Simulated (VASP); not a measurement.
# SnS: electron bands, by element

SnS in the cubic space group Fm3̄m; a = 5.680 Å. An LDA calculation by VASP (a plane-wave cutoff of 350 eV and 6 × 6 × 6 k-points). The size of the dots shows how much of each state lies on each element, as shares of the weight projected on atoms.

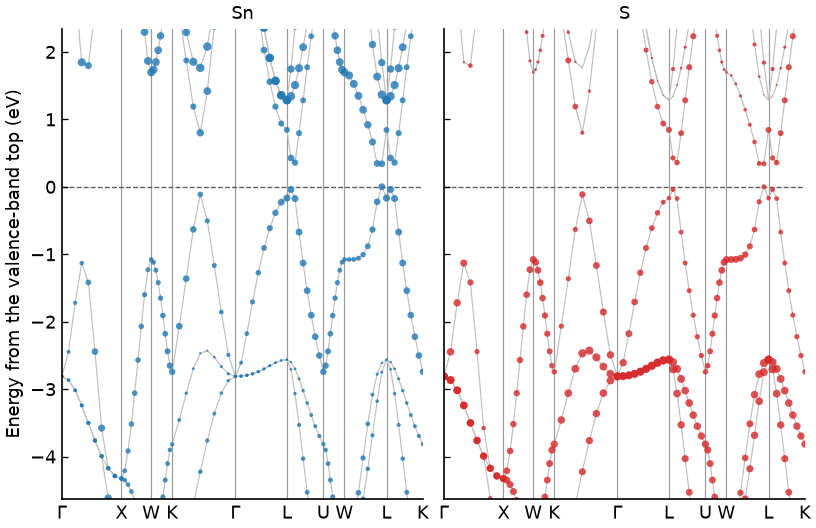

At the valence-band top, between L and W (about 11 % of the way from L), 66 % of the weight lies on Sn and 34 % on S. At the conduction-band bottom, between L and W (about 11 % of the way from L), 63 % of the weight lies on Sn and 37 % on S. Both band edges lie between L and W (about 11 % of the way from L) on this path. The gap is 0.34 eV and direct on this path, to within 0.01 eV. Spin–orbit coupling is left out; with Sn in the crystal it would split and shift some of these bands, gaps included.

Cost of the run (VASP, SCF and bands, LDA, SnS, 2 atoms, k-mesh 6×6×6, cutoff 350 eV): 22 s of wall time on 4 MPI ranks of AMD EPYC 7R43 (Zen 3), shared host.
